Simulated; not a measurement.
# A series of single points on Rh

System: Rh (P6₃/mmc, 4 atoms in the cell).
Method: DFT LDA, scalar-relativistic, plane waves, PAW, PAW set soft_1, no spin polarisation.

The 7 runs differ only in the geometry, by a strain of the cell at fixed fractional positions. Against run 4, the strain is εzz = η. The structure derives from a Materials Project entry.

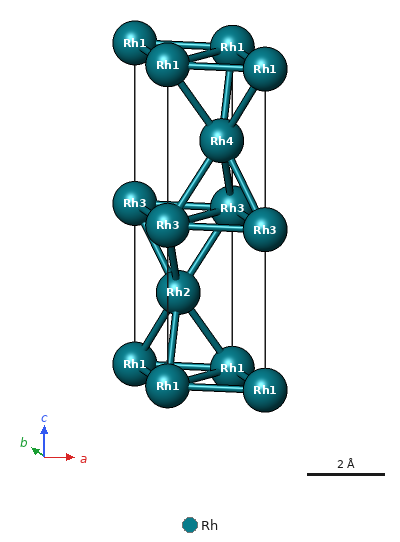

Figure 1. The structure of run 4 (ball-and-stick view of the cell of the calculation, seen slightly off an axis; atoms are numbered from 1 in the order of the input). An atom can appear more than once, as a periodic image.

**Input of run 4**
```yaml
crystal:
  lattice:
    - [2.6041, 0.0, 0.0]
    - [-1.30205, 2.255216754, 0.0]
    - [0.0, 0.0, 8.6668814394]
  atoms:
    - { symbol: Rh, position: [0.0, 0.0, 0.0] }
    - { symbol: Rh, position: [0.3333333333, 0.6666666667, 0.25] }
    - { symbol: Rh, position: [0.0, 0.0, 0.5] }
    - { symbol: Rh, position: [0.6666666667, 0.3333333333, 0.75] }
basis:
  ecutwfc: 420
kpoints:
  mp_grid: { grid: [18, 18, 6] }
hamiltonian:
  xc: lda
  pseudopotentials: { kind: paw, paw: { folder: soft_1 } }
scf:
  occupations: { method: gaussian, width: 0.15 }
output:
  forces: true
  stress: true
  eigenvalues: true
```

Command:
```bash
dft run input.yaml --threads 2 --pin off --max-ram 4096MiB --backend cpu --events-out ev --progress --plain --runs-dir out
```

Lattice vectors (Å) and fractional positions of run 4:
```
   2.604100    0.000000    0.000000
  -1.302050    2.255217    0.000000
   0.000000    0.000000    8.666881
Rh  0.000000  0.000000  0.000000
Rh  0.333333  0.666667  0.250000
Rh  0.000000  0.000000  0.500000
Rh  0.666667  0.333333  0.750000
```

Run 5 differs from it as follows:
```diff
-    - [0.0, 0.0, 8.6668814394]
+    - [0.0, 0.0, 8.898]
```

**Results, with one run withheld**

```csv
run,strain parameter η (%),"free energy per atom, from the lowest run given (meV)",pressure (GPa)
1,−8.0004,260.88,55.78
2,−5.3339,120.96,39.04
3,−2.6663,37.44,25.40
4,0.0000,0.00,14.37
5,2.6667,?,?
6,5.3332,29.06,−1.52
7,7.9996,81.24,−7.06
```

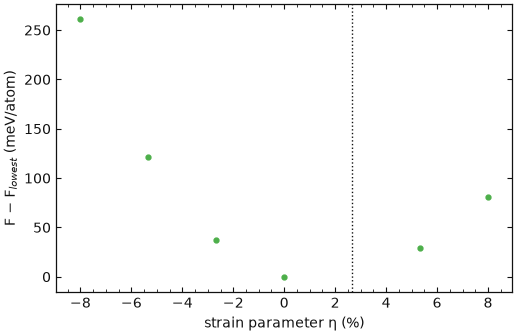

Figure 2. Free energy per atom of the runs given; the dotted line marks run 5.

Fit the runs given and predict run 5.

A cubic polynomial in the coordinate, fitted to the 6 runs given, misses them by at most 0.65 meV per atom. With x = η + 0.4446, it reads F = 2.8916 − 8.9663 x + 2.7748 x² − 0.073148 x³ (meV per atom). At run 5 it gives −0.35 meV per atom, and the run itself gives −0.26. The fit has its minimum at η = 1.2900 %.

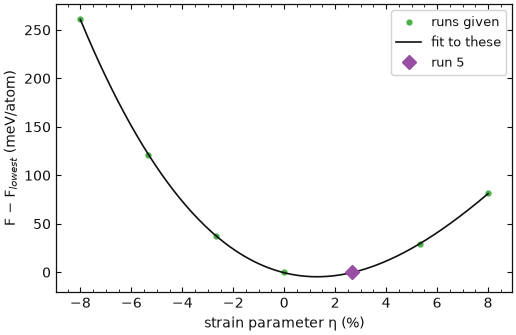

Figure 3. The fit and the withheld run.

**Output, shortened to warnings, some set-up lines, iterations and results (run 5)**
```
Warning: [file] the record states the generating functional pbe (its physics header spells it `PBE`), which answers neither for hamiltonian.xc's functional nor for the lda family's — results may be inconsistent (PPs are generated against a specific XC)
Basis set: ecut = 420 eV, 1043 PW (Γ)
Symmetry: 24 space group operations
k-points: 148 of 1944
Initial density: superposition of atomic densities (chi_scale 0.1, normalization cell)
[...]
SCF iter   1: F=—  HF=-25116.961596 eV  |F-HF|=—  |Δ(HF+E_count)|=         —  Δρ=1.23e-1  dr2=7.11e0  ethr=3.10e-3  ⟨swp⟩=5.4  Hψ=19576  notcnv=0  defer=4
SCF iter   2: F=—  HF=-25115.033622 eV  |F-HF|=—  |Δ(HF+E_count)|=    1.93e0  Δρ=5.64e-2  dr2=1.43e0  ethr=3.10e-3  ⟨swp⟩=2.0  Hψ=10719  notcnv=0  defer=100
SCF iter   3: F=—  HF=-25114.591295 eV  |F-HF|=—  |Δ(HF+E_count)|=   4.42e-1  Δρ=1.03e-2  dr2=2.34e-2  ethr=2.11e-3  ⟨swp⟩=2.0  Hψ=9458  notcnv=0  defer=100
SCF iter   4: F=—  HF=-25114.589879 eV  |F-HF|=—  |Δ(HF+E_count)|=   1.42e-3  Δρ=1.15e-3  dr2=5.65e-4  ethr=3.45e-5  ⟨swp⟩=2.1  Hψ=11409  notcnv=0  defer=91
SCF iter   5: F=—  HF=-25114.589779 eV  |F-HF|=—  |Δ(HF+E_count)|=   1.00e-4  Δρ=2.90e-4  dr2=2.71e-5  ethr=8.31e-7  ⟨swp⟩=2.1  Hψ=8768  notcnv=0  defer=91
SCF iter   6: F=—  HF=-25114.589771 eV  |F-HF|=—  |Δ(HF+E_count)|=   8.80e-6  Δρ=5.20e-5  dr2=9.87e-7  ethr=3.98e-8  ⟨swp⟩=2.1  Hψ=8938  notcnv=0  defer=91
SCF iter   7: F=-25114.589770 eV  HF=-25114.589770 eV  |F-HF|=3.62e-8  |Δ(HF+E_count)|=   1.61e-7  Δρ=1.31e-5  dr2=6.53e-8  ethr=1.47e-10  ⟨swp⟩=7.5  Hψ=22802  notcnv=0
SCF 1 converged in 7 iterations: F = -25114.589770 eV  dr2 = 6.53e-8
SCF converged after 7 iterations
Free energy (F): -25114.589770 eV
Harris-Foulkes:  -25114.589770 eV  (|F-HF|=3.62e-8)
Internal energy: -25114.532299 eV  (E = F + TS)
E sigma→0 (E₀):  -25114.561035 eV
Entropy (-TS):   -0.057472 eV (-14.368 meV/atom)
Fermi energy:    23.615600 eV
--- Per-component energies (eV) ---
  E_band       = -269.441243
  E_kinetic    = 2159.012939
  E_local      = -5662.711473  (includes V_loc(G=0)·N_el)
  E_nonlocal   = 1216.428221
  E_hartree    = 2102.350045
  E_xc         = -806.457623
  E_vxc        = -1016.364471  (∫ρ·V_xc dr)
  E_paw        = -13921.918126  (= ΣΔE_a)
  E_vpaw       = -1170.491686  (= ΣTr[D̂ρ^β])
  E_aug_tail   = 0.000083  (compensation charges beyond the density's cutoff)
  E_ewald      = -10203.726294
  E_core_change = 2.489928  (= ΣΔE_core)
  E_smearing   = -0.057472  (= −TS)
  E_closure    = 0.000000  (closes the sum)
  Σ components = -25114.589770   (vs F -25114.589770, Δ=0.00e0)
--- Forces (eV/Å), atoms counted from 1 ---
  atom   1  Rh     0.00000000    -0.00000000    -0.00000000
  atom   2  Rh     0.00000000    -0.00000000    -0.00000000
  atom   3  Rh     0.00000000    -0.00000000     0.00000000
  atom   4  Rh     0.00000000     0.00000000     0.00000000
  max |Σ_I F_I| component: 3.24e-17 eV/Å
--- Stress (GPa, compression-positive) ---
       11.980000       0.000000      -0.000000
        0.000000      11.980000      -0.000000
       -0.000000       0.000000      -7.422413
  P = ⅓ Tr σ = 5.5125 GPa (55.125 kbar)
```

Warnings of the run: the PAW datasets were made with another functional.

Timing: 7 timed runs behind this (LDA single point; inputs of 4 atoms) took 12 to 15 s of wall time each (median 12 s), on 2 threads of Arm Neoverse N1. The hosts were shared, so the times are rough. The program was a development build.
